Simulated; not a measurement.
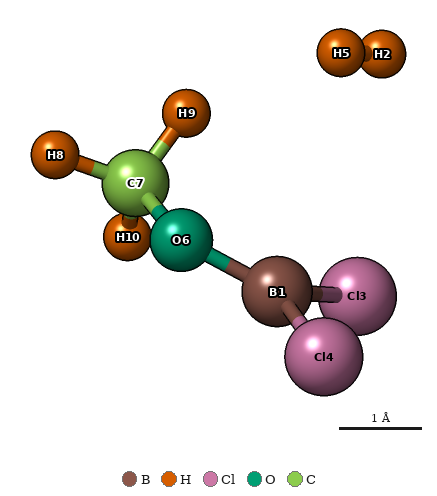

*The structure (ball-and-stick view, seen at a tilt; atoms are numbered from 1 in the order of the input).*

Bond lengths as drawn: B–Cl 1.75 to 1.76 Å, B–O 1.33 Å, C–H 1.09 Å, C–O 1.42 Å and H–H 0.75 Å.

**CH$_{5}$BCl$_{2}$O: single-point calculation**

System: CH$_{5}$BCl$_{2}$O.
Method: RKS PBE0-D4/def2-TZVPP.

The geometry is the product side of a reaction. The reaction was set up to form B1–O6 and H2–H5 and to break B1–H2 and H5–O6 (atoms counted from 1 in the order of the input); sticks are drawn by distance alone. The geometry comes from this level: PBE0-D4/def2-TZVP.

The input:
```yaml
crystal:
  periodic: [false, false, false]
  atoms:
    - {symbol: B, position_ang: [-0.594706, 1.097201, -0.392296]}
    - {symbol: H, position_ang: [-1.887707, -1.475400, 0.976176]}
    - {symbol: Cl, position_ang: [-1.086198, 0.282469, -1.875093]}
    - {symbol: Cl, position_ang: [-1.583706, 2.397825, 0.236661]}
    - {symbol: H, position_ang: [-1.579804, -1.141203, 1.568830]}
    - {symbol: O, position_ang: [0.510973, 0.763723, 0.272152]}
    - {symbol: C, position_ang: [1.383094, -0.282029, -0.127719]}
    - {symbol: H, position_ang: [2.226181, -0.273379, 0.560703]}
    - {symbol: H, position_ang: [0.873852, -1.245941, -0.071930]}
    - {symbol: H, position_ang: [1.738119, -0.123266, -1.147383]}
basis:
  gaussian: {orbitals: def2-TZVPP}
hamiltonian: {xc: pbe0, dispersion: d4}
output: {orbitals: {seedname: orbitals}}
```

Machine: 4 threads of Arm Neoverse V1, 23 GiB of memory available, shared host.

Run as:
```bash
dft run in.yaml --threads 4 --pin off --events-out ev --progress --plain --max-ram 9574MiB
```

The program's output:
```
Functional definition: PBE0
  name "PBE0"
  cite "Adamo & Barone, J. Chem. Phys. 110, 6158 (1999) doi:10.1063/1.478522"
  cite "Perdew, Burke & Ernzerhof, Phys. Rev. Lett. 77, 3865 (1996) doi:10.1103/PhysRevLett.77.3865"
  parent pbe
  parameter a = 0.25
  parameter kappa = 0.804
  parameter beta = 0.06672455060314922
  exchange = (1 - a)*pbe_x(kappa = kappa, mu = beta*pi^2/3) + a*exact_x
  correlation = pbe_c(beta = beta)
1445 factors; their error is unknown
mean field evaluation 1: about -28874.9279 eV, gradient 4.8e1 eV
mean field evaluation 2: about -28868.9486 eV, gradient 7.4e1 eV
mean field evaluation 4: about -28879.3905 eV, gradient 2.9e0 eV
mean field evaluation 8: about -28879.4075 eV, gradient 6.7e-2 eV
mean field evaluation 16: about -28879.4729 eV, gradient 4.5e-5 eV
mean field -28879.47287171 eV, -1061.3010528255 hartree, gradient 4.5e-5 eV, S^2 0.000000; 0 other end points of the search recorded, 0 dependent functions left out
reference -28879.47290433 eV, -1061.3010540242 hartree; 29, 29 occupied and 218, 218 virtual orbitals, 1445 factors
Total energy: -28879.66115387 eV, -1061.3079720673 hartree
```

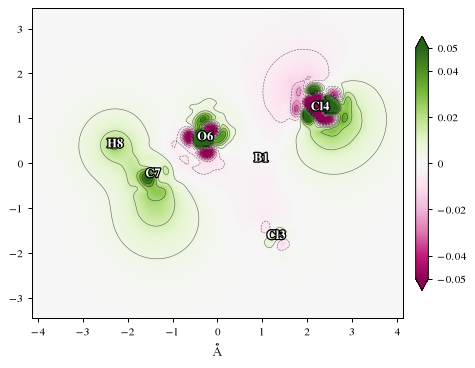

*One frontier orbital on the plane of atoms Cl3, B1 and Cl4 (values in Å⁻³ᐟ²; the overall sign is arbitrary).*

The HOMO−1, at −9.17 eV.

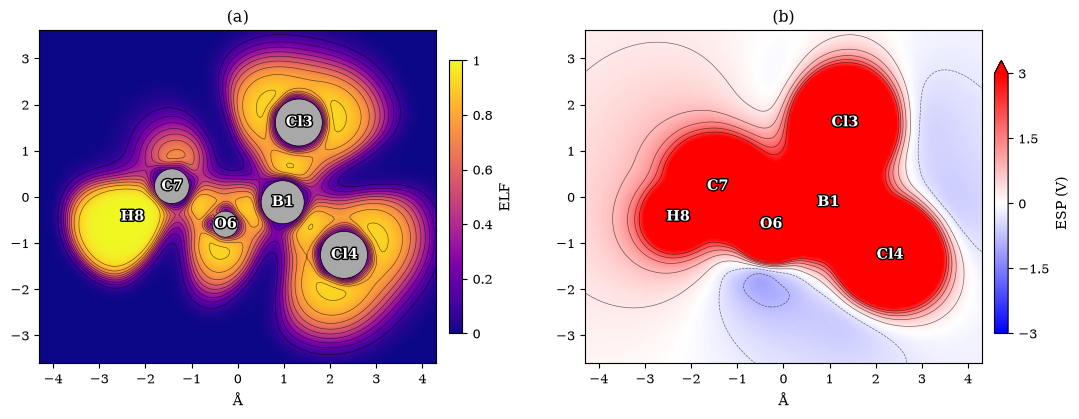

*(a) electron localisation function; (b) molecular electrostatic potential on the plane of atoms B1, O6 and C7. Grey discs, where drawn, cover atomic cores.*

The section cuts through B, Cl, O, C and H sites. C–O (1.42 Å): the ELF peaks at about 0.90 between the atoms, which marks a polar covalent bond.

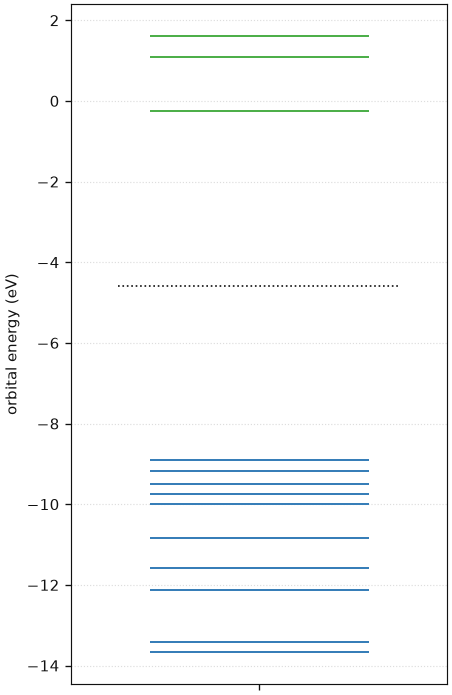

*Orbital energies near the frontier; the dotted line parts filled from empty levels, and levels within 0.02 eV of each other stand side by side.*

Highest filled −8.91 eV, lowest empty −0.26 eV, 8.65 eV apart.

Key numbers:

- outcome: converged
- total energy: −28879.6612 eV
- mean-field energy: −28879.4729 eV
- dispersion energy: −0.1882 eV
- SCF solution under orbital rotations: stable
- HOMO: −8.91 eV
- LUMO: −0.26 eV
- wall time: 3.1 s (CPU time 11 s)
- peak memory: 0.64 GiB
